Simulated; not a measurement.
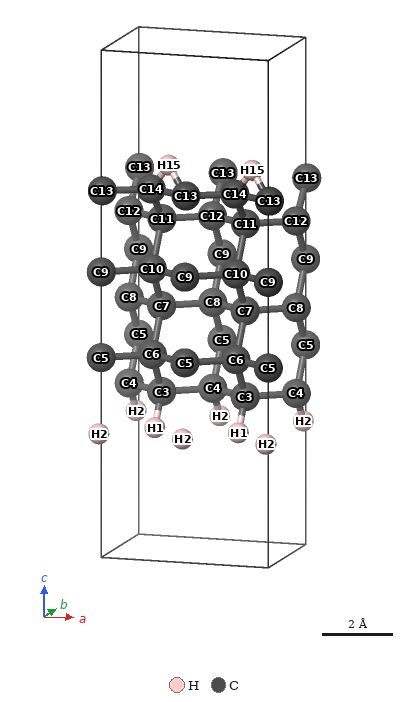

**Figure 1.** The structure as given in the input (ball-and-stick view of the 2 × 1 repeat of the cell, with the vacuum cut short, seen slightly off an axis; atoms are numbered from 1 in the order of the input). An atom can appear more than once, as a periodic image. Near neighbours in the periodic cell (some may lie outside the picture): H has 1 C at 1.14 Å; C has 3 C at 1.43 to 1.54 Å and 1 H at 1.07 to 1.14 Å; C has 4 C at 1.48 to 1.59 Å; H has 2 C at 1.07 Å.

## Geometry relaxation, with input and output: C4H (part 1 of 3)

System: C4H (slab, 15 atoms in the cell).
Method: DFT PBE+D3(BJ), scalar-relativistic, plane waves, PAW, spin-polarised.

The structure derives from an entry of the Crystallography Open Database. The input holds or restrains some coordinates. Forces given for the steps count only the free coordinates. Figures and captions count atoms from 1; the log counts them from 0 in places.

### Input file
```yaml
crystal:
  lattice:
    - [2.5150999884, 0.0, 0.0]
    - [0.0, 3.5568885143, 0.0]
    - [0.0, 0.0, 26.2185560733]
  atoms:
    - { symbol: H, position: [0.5, 0.3149564418, 0.3241978688] }
    - { symbol: H, position: [0.0, 0.9350435582, 0.3241978688] }
    - { symbol: C, position: [0.5, 0.5, 0.3596996751] }
    - { symbol: C, position: [0.0, 0.75, 0.3596996751] }
    - { symbol: C, position: [0.0, 0.0, 0.407663796] }
    - { symbol: C, position: [0.5, 0.25, 0.407663796] }
    - { symbol: C, position: [0.5, 0.5, 0.455627917] }
    - { symbol: C, position: [0.0, 0.75, 0.455627917] }
    - { symbol: C, position: [0.0, 0.0007510284, 0.5033471109] }
    - { symbol: C, position: [0.5, 0.2492489716, 0.5033471109] }
    - { symbol: C, position: [0.5, 0.509280926, 0.5526397614] }
    - { symbol: C, position: [0.0, 0.740719074, 0.5526397614] }
    - { symbol: C, position: [0.0, 0.0291528136, 0.5932605364] }
    - { symbol: C, position: [0.5, 0.2208471864, 0.5932605364] }
    - { symbol: H, position: [0.75, 0.125, 0.623773277], spin: 1.0 }
basis:
  ecutwfc: 420
kpoints:
  mp_grid: { grid: [10, 8, 1] }
hamiltonian:
  xc: pbe
  dispersion: d3bj
scf:
  occupations: { method: gaussian, width: 0.05 }
output:
  forces: true
  eigenvalues: true
  populations: true
  write_density: true
  write_potential: true
  elf: true
  volumetric_format: npy
magnetization:
  spin_polarized: true
relax:
  adjacent_minimum: "off"
  f_tol: 0.03
  max_steps: 70
  constraints: [{ sites: [0, 1, 2, 3, 4, 5, 6, 7] }]
efield:
  axis: 3
  dipole_correction: true
```

Hardware: 2 threads of AMD EPYC (Zen 4), 64 GiB of memory available, shared host.

Command:
```bash
dft run input.yaml --threads 2 --pin off --max-ram 5120MiB --backend cpu --events-out ev --progress --plain --runs-dir out
```

### Output
```
Engine: dft, x86_64-unknown-linux-gnu
Pseudopotentials: kind: paw
Pseudopotential: H, paw, valence charge 1, recommended cutoff 420 eV (normal), H.paw
Pseudopotential: C, paw, valence charge 4, recommended cutoff 420 eV (normal), C.paw
Functional definition: PBE
  parameter kappa = 0.804
  parameter beta = 0.06672455060314922
  exchange = pbe_x(kappa = kappa, mu = beta*pi^2/3)
  correlation = pbe_c(beta = beta)
Crystal: 15 atoms, lattice volume = 234.549 Å³
Basis set: ecut = 420 eV, 4561 PW (Γ), exchange–correlation on 36×48×360 points (8 copies of the dense FFT grid, shifted against one another)
Bands: 41, of which v1, the nominal top of the filled ones, is band 26 counted from 1 (25 counted from 0)
Symmetry: 2 space group operations
k-points: 42 of 80
Non-local potential: H, projectors of the file, l = 0: 2, l = 1: 1
Non-local potential: C, projectors of the file, l = 0: 2, l = 1: 2, l = 2: 1
PAW form: soft (Blöchl's): semilocal exchange-correlation on the pseudo side does not see the compensation charge
PAW one-centre angular grid: H, 110 points (default); XC on 64 Gauss nodes
PAW one-centre angular grid: C, 110 points (default); XC on 64 Gauss nodes
Initial density: superposition of atomic densities (neutral atoms: chi_scale 0, normalization atom)
Starting moments: Σ|m| = 1 μB on 1 of 15 sites
Initial wavefunctions: pseudopotential atomic-orbital guess
Functional: x = pbe(κ = 0.804, μ = 0.2195149727645171), c = pbe(β = 0.06672455060314922)
SCF iter   1: F=—  HF=-3059.284452 eV  |F-HF|=—  |Δ(HF+E_count)|=         —  Δρ=4.51e-2 (↑4.32e-2 ↓4.51e-2)  dr2=1.57e1  dr2_m=2.92e-1  M=0.212 μB ∫|m|=0.225 μB  β_m=0.30  ethr=3.10e-3  p=-0.000 e·Å  D=-2.09e-7 V/Å  ΔV_dip=0.00 eV  dr2_dipole=6.78e-2  V_vac-E_F(+/−)=8.74/8.74 eV  ⟨swp⟩=10.0  Hψ=23168  notcnv=0  defer=179
efield: sawtooth ramp at fractional position 0.9240 (placed from the atoms, in the widest stretch of the axis that holds none; the zero of the levels goes with the place), width 0.1000; the density the first Hamiltonian is built on has a dipole p = -0.000 e·Å; the dipole correction subtracts the counter field D = -2.09e-7 V/Å, which shifts the + side's vacuum level by +0.00 eV against the − side's; the planar-averaged density in the ramp window peaks in size at 2.0e-6 e/Å³
preconditioner: auto → Resta (q_TF=auto, 2.116 Å⁻¹)  ε∞=2.0  [insulator: Δε(μ)=0.056 eV  Ē_g=17.406 eV  σ=0.050 eV  W_gap=0.55  n_scr=34 (ndim 8)  ℏωp=17.3 eV  f_vac=0.601  D(μ)=0.96/eV (n_scr^D=6)  ε∞_Penn≈2.0  vacuum switching on, ρ_ref=2.2e-2 e/Å³]
spin=Collinear: Resta preconditioning applied to the charge; magnetization (m = ρ↑ − ρ↓) channel mixes plain (no charge-response kernel on spin).
SCF iter   2: F=—  HF=-3056.303857 eV  |F-HF|=—  |Δ(HF+E_count)|=    2.98e0  Δρ=3.06e-2 (↑2.87e-2 ↓3.06e-2)  dr2=6.27e0  dr2_m=1.70e-1  M=0.221 μB ∫|m|=0.229 μB  β_m=0.30  ethr=3.10e-3  p=-0.066 e·Å  D=-5.07e-2 V/Å  ΔV_dip=1.33 eV  dr2_dipole=7.51e-4  V_vac-E_F(+/−)=6.85/5.53 eV  ⟨swp⟩=3.2  Hψ=7271  notcnv=0  defer=816  κ⁻¹=1.0e0(r=1)
preconditioner: auto → LDOS  [metal: Δε(μ)=0.022 eV  Ē_g=16.967 eV  σ=0.050 eV  W_gap=0.24  n_scr=34 (ndim 8)  ℏωp=17.3 eV  f_vac=0.607  D(μ)=1.07/eV (n_scr^D=6)]
spin=Collinear: LDOS preconditioning applied to the charge; magnetization (m = ρ↑ − ρ↓) channel mixes plain (no charge-response kernel on spin).
SCF iter   3: F=—  HF=-3054.540770 eV  |F-HF|=—  |Δ(HF+E_count)|=    1.76e0  Δρ=1.10e-2 (↑8.79e-3 ↓1.10e-2)  dr2=3.42e-1  dr2_m=9.56e-2  M=0.189 μB ∫|m|=0.198 μB  β_m=0.30  ethr=3.10e-3  p=-0.089 e·Å  D=-6.84e-2 V/Å  ΔV_dip=1.79 eV  dr2_dipole=3.76e-3  V_vac-E_F(+/−)=4.09/2.30 eV  ⟨swp⟩=6.2  Hψ=9538  notcnv=0  defer=782  κ⁻¹=2.1e-2(r=2)
SCF iter   4: F=—  HF=-3054.566072 eV  |F-HF|=—  |Δ(HF+E_count)|=   2.53e-2  Δρ=6.61e-3 (↑5.29e-3 ↓6.61e-3)  dr2=6.67e-2  dr2_m=5.50e-2  M=0.164 μB ∫|m|=0.172 μB  β_m=0.30  ethr=6.70e-4  p=-0.086 e·Å  D=-6.66e-2 V/Å  ΔV_dip=1.75 eV  dr2_dipole=4.77e-4  V_vac-E_F(+/−)=3.86/2.12 eV  ⟨swp⟩=5.0  Hψ=6536  notcnv=0  defer=781  κ⁻¹=4.2e-3(r=3)
SCF iter   5: F=—  HF=-3054.599884 eV  |F-HF|=—  |Δ(HF+E_count)|=   3.38e-2  Δρ=4.27e-3 (↑3.74e-3 ↓4.27e-3)  dr2=8.78e-3  dr2_m=3.14e-2  M=0.148 μB ∫|m|=0.154 μB  β_m=0.30  ethr=1.31e-4  p=-0.093 e·Å  D=-7.16e-2 V/Å  ΔV_dip=1.88 eV  dr2_dipole=5.92e-5  V_vac-E_F(+/−)=4.01/2.13 eV  ⟨swp⟩=3.7  Hψ=5868  notcnv=0  defer=778  κ⁻¹=5.8e-4(r=4)
SCF iter   6: F=—  HF=-3054.621193 eV  |F-HF|=—  |Δ(HF+E_count)|=   2.13e-2  Δρ=3.03e-3 (↑2.86e-3 ↓3.03e-3)  dr2=1.62e-3  dr2_m=1.80e-2  M=0.131 μB ∫|m|=0.136 μB  β_m=0.30  ethr=1.72e-5  p=-0.097 e·Å  D=-7.45e-2 V/Å  ΔV_dip=1.95 eV  dr2_dipole=1.73e-5  V_vac-E_F(+/−)=4.04/2.09 eV  ⟨swp⟩=2.7  Hψ=5990  notcnv=0  defer=777  κ⁻¹=4.1e-5(r=5)
SCF iter   7: F=—  HF=-3054.632880 eV  |F-HF|=—  |Δ(HF+E_count)|=   1.17e-2  Δρ=2.21e-3 (↑2.20e-3 ↓2.21e-3)  dr2=4.16e-4  dr2_m=1.03e-2  M=0.116 μB ∫|m|=0.121 μB  β_m=0.57  ethr=3.18e-6  p=-0.098 e·Å  D=-7.57e-2 V/Å  ΔV_dip=1.98 eV  dr2_dipole=5.75e-6  V_vac-E_F(+/−)=4.10/2.12 eV  ⟨swp⟩=3.5  Hψ=6064  notcnv=0  defer=781
Mixer restart at iter 7: flushing history
spin-set hold released at iteration 7 (site moments contracting): the magnetisation degrees of freedom join the quasi-Newton model from the next iteration; the mixer history was flushed
SCF iter   8: F=—  HF=-3054.642890 eV  |F-HF|=—  |Δ(HF+E_count)|=   1.00e-2  Δρ=1.20e-3 (↑1.18e-3 ↓1.20e-3)  dr2=1.37e-4  dr2_m=3.00e-3  M=0.094 μB ∫|m|=0.098 μB  β_m=0.47  ethr=8.15e-7  p=-0.098 e·Å  D=-7.56e-2 V/Å  ΔV_dip=1.98 eV  dr2_dipole=9.95e-7  V_vac-E_F(+/−)=4.09/2.11 eV  ⟨swp⟩=3.2  Hψ=7468  notcnv=0  defer=775
density mixer auto → msr1: a metal under ldos (density of states about μ 0.28 of a free-electron gas's, 34 screened modes)
SCF iter   9: F=—  HF=-3054.647291 eV  |F-HF|=—  |Δ(HF+E_count)|=   4.40e-3  Δρ=2.10e-4 (↑2.10e-4 ↓1.93e-4)  dr2=1.76e-5  dr2_m=8.12e-5  M=0.066 μB ∫|m|=0.069 μB  β_m=0.74  ethr=2.68e-7  p=-0.098 e·Å  D=-7.54e-2 V/Å  ΔV_dip=1.98 eV  dr2_dipole=2.03e-7  V_vac-E_F(+/−)=4.08/2.10 eV  ⟨swp⟩=3.9  Hψ=8098  notcnv=0  defer=776
SCF iter  10: F=—  HF=-3054.647601 eV  |F-HF|=—  |Δ(HF+E_count)|=   3.10e-4  Δρ=1.46e-4 (↑1.46e-4 ↓1.34e-4)  dr2=4.86e-5  dr2_m=3.70e-5  M=0.054 μB ∫|m|=0.056 μB  β_m=0.73  ethr=3.44e-8  p=-0.098 e·Å  D=-7.55e-2 V/Å  ΔV_dip=1.98 eV  dr2_dipole=9.81e-8  V_vac-E_F(+/−)=4.08/2.10 eV  ⟨swp⟩=36.2  Hψ=55505  notcnv=0
SCF iter  11: F=—  HF=-3054.647671 eV  |F-HF|=—  |Δ(HF+E_count)|=   7.01e-5  Δρ=1.01e-4 (↑1.01e-4 ↓9.56e-5)  dr2=1.88e-6  dr2_m=2.05e-5  M=0.044 μB ∫|m|=0.046 μB  β_m=0.86  ethr=3.44e-8  p=-0.098 e·Å  D=-7.54e-2 V/Å  ΔV_dip=1.98 eV  dr2_dipole=9.63e-8  V_vac-E_F(+/−)=4.08/2.10 eV  ⟨swp⟩=17.7  Hψ=35569  notcnv=0
SCF iter  12: F=—  HF=-3054.647734 eV  |F-HF|=—  |Δ(HF+E_count)|=   6.33e-5  Δρ=6.63e-5 (↑6.28e-5 ↓6.63e-5)  dr2=5.23e-6  dr2_m=8.59e-6  M=0.033 μB ∫|m|=0.034 μB  β_m=0.93  ethr=3.69e-9  p=-0.098 e·Å  D=-7.57e-2 V/Å  ΔV_dip=1.98 eV  dr2_dipole=1.02e-7  V_vac-E_F(+/−)=4.08/2.10 eV  ⟨swp⟩=19.8  Hψ=34771  notcnv=0
SCF iter  13: F=—  HF=-3054.647777 eV  |F-HF|=—  |Δ(HF+E_count)|=   4.24e-5  Δρ=4.52e-5 (↑3.85e-5 ↓4.52e-5)  dr2=2.29e-5  dr2_m=2.61e-6  M=0.021 μB ∫|m|=0.022 μB  β_m=0.77  ethr=3.69e-9  p=-0.097 e·Å  D=-7.52e-2 V/Å  ΔV_dip=1.97 eV  dr2_dipole=3.46e-6  V_vac-E_F(+/−)=4.08/2.11 eV  ⟨swp⟩=20.1  Hψ=35573  notcnv=0
SCF iter  14: F=—  HF=-3054.647787 eV  |F-HF|=—  |Δ(HF+E_count)|=   9.99e-6  Δρ=2.30e-5 (↑1.59e-5 ↓2.30e-5)  dr2=1.74e-6  dr2_m=6.53e-7  M=0.011 μB ∫|m|=0.011 μB  β_m=0.73  ethr=3.69e-9  p=-0.098 e·Å  D=-7.57e-2 V/Å  ΔV_dip=1.99 eV  dr2_dipole=5.13e-8  V_vac-E_F(+/−)=4.08/2.10 eV  ⟨swp⟩=15.9  Hψ=33933  notcnv=0
SCF iter  15: F=—  HF=-3054.647792 eV  |F-HF|=—  |Δ(HF+E_count)|=   4.95e-6  Δρ=1.20e-5 (↑7.74e-6 ↓1.20e-5)  dr2=5.70e-7  dr2_m=1.29e-7  M=0.005 μB ∫|m|=0.005 μB  β_m=0.72  ethr=3.40e-9  p=-0.098 e·Å  D=-7.56e-2 V/Å  ΔV_dip=1.98 eV  dr2_dipole=4.96e-8  V_vac-E_F(+/−)=4.08/2.10 eV  ⟨swp⟩=19.1  Hψ=32808  notcnv=0
SCF iter  16: F=-3054.647793 eV  HF=-3054.647793 eV  |F-HF|=1.47e-7  |Δ(HF+E_count)|=   1.62e-6  Δρ=3.64e-6 (↑3.64e-6 ↓2.51e-6)  dr2=1.12e-7  dr2_m=4.82e-9  M=-0.000 μB ∫|m|=0.000 μB  ethr=1.12e-9  p=-0.098 e·Å  D=-7.56e-2 V/Å  ΔV_dip=1.98 eV  dr2_dipole=1.46e-10  V_vac-E_F(+/−)=4.08/2.10 eV  ⟨swp⟩=19.0  Hψ=32832  notcnv=0
WARN: the starting moments were not kept: the SCF closed with an absolute magnetisation of 3.0e-4 μB, where they sum to 1 μB in size (1 site). That is at most 0.1 of that sum. Measured as dr2_m measures the in/out step, that magnetisation stands 2.6e-8 eV from none, at or under the dr2_threshold of 2.3e-5 eV: it is no larger than a step whose dr2_m would equal this threshold. The system may hold no moment; this SCF shows only that its start led to no more than that. To try another start: raise the starting moments (crystal.atoms[].spin, magnetization.per_species, magnetization.initial_magnetization, or on a non-collinear deck that types none of these the spinor_matrix: blocks that start its atoms; where the total moment is fixed, keep their sum and leave initial_magnetization as it is; typed ones take the place of any that the run laid by itself, positive ones on a crystal's lanthanoids without a Hubbard term where scf.initial_density.shell_occupations: [] is typed) or, if the notice of its spin-set hold's release reads "site moments contracting" or "site moments show no strong build", lengthen the hold (scf.mixing.spin_hold: { on: { confirm: 4 } }). Each may lead to a state that holds a moment. A second SCF, from the converged charge density, with the starting moments and any scf.initial_density.shell_occupations laid on it anew, would have followed, and was not run: the deck does not ask for one (magnetization.retry_lost_moments is false, the default). To let it run, set magnetization.retry_lost_moments: true and run the deck again, where that key's refused combinations let it; where memory then withholds it, that run's warning says so.
SCF 1 converged in 16 iterations: F = -3054.647793 eV  dr2 = 1.12e-7
  greatest PAW one-centre occupation: 0.666 electrons in one spin orbital (limit 2), on the C atom at site 13 (counted from 0), in its partial waves of l = 0
relax step   1: F+E_penalty+E_count = -3054.64779328 eV  Δ(F+E_penalty+E_count) = +0.000e0 eV  max|allowed force component| = 8.030e0 eV/Å  Δτ_max = 0.0000 Å  (16 SCF iters, dr2 threshold 2.25e-5 eV, accepted)
Initial density: handed on by an earlier stage of this run
Starting moments: Σ|m| = 1 μB on 1 of 15 sites; this step starts from the density that it was given
Initial wavefunctions: those handed on with the density
iter 1 solved again at ethr=1.67e-4 eV; its pass at ethr=3.10e-3 eV (dr2=8.50e-2 eV) is discarded
```

Cost: the PBE+D3(BJ) relaxation behind this (15 atoms in its input) took 5.6 min (wall time) on 2 threads of AMD EPYC 9R14 (Zen 4). The machine was shared, so the time is rough. The program was a development build.
